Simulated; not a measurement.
# Phonons of BP

BP in the cubic space group F4̄3m, a = 4.490 Å. The plot shows phonons computed with LDA by density-functional perturbation theory on 4 × 4 × 4 wavevectors (a plane-wave cutoff of 420 eV and 12 × 12 × 12 k-points), at the computed lattice constants. Acoustic and optical branches have colours of their own. The density of states beside it is slightly smoothed.

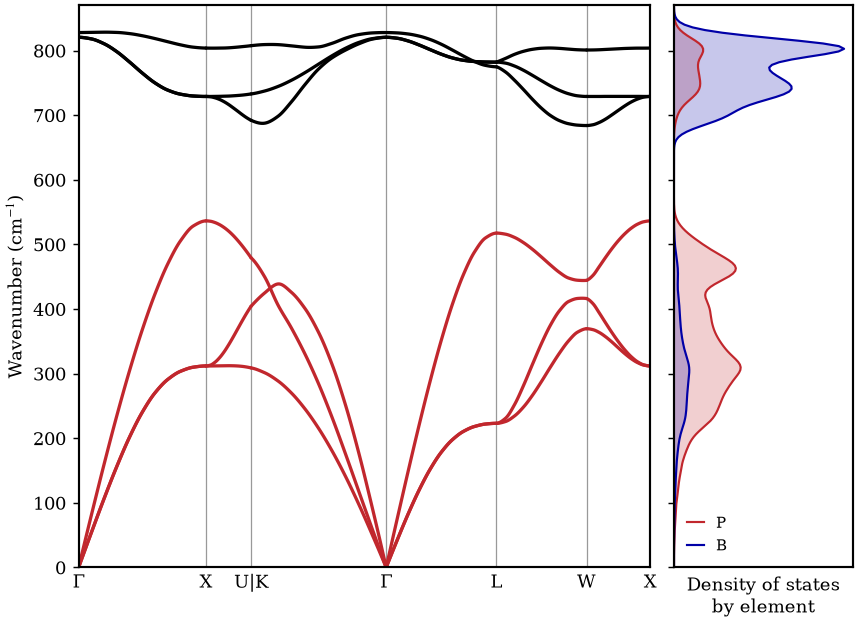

The highest frequency on these lines is 829 cm⁻¹, between Γ and X, about 20 % of the way from Γ. Between 536 and 684 cm⁻¹ there are no modes; this gap parts the acoustic from the optical branches. Under the gap P carries about 85 % of the kinetic energy, over it B carries about 85 %. The slopes of the acoustic branches next to Γ give speeds of sound towards X of 7.3 km/s for the two transverse waves and 10.9 km/s for the longitudinal one. Along Γ–X, for example, the two lowest branches coincide: they are the transverse acoustic pair, which reaches 312 cm⁻¹ at X. At 300 K the thermal energy kT corresponds to 209 cm⁻¹; the harmonic heat capacity then reaches 58 % of the classical 3R per mole of atoms.

Run time: 48 s on 4 threads of Arm Neoverse V2, shared host (DFPT phonons, LDA, BP, 2 atoms, k-mesh 12×12×12, cutoff 420 eV, q-mesh 4×4×4).
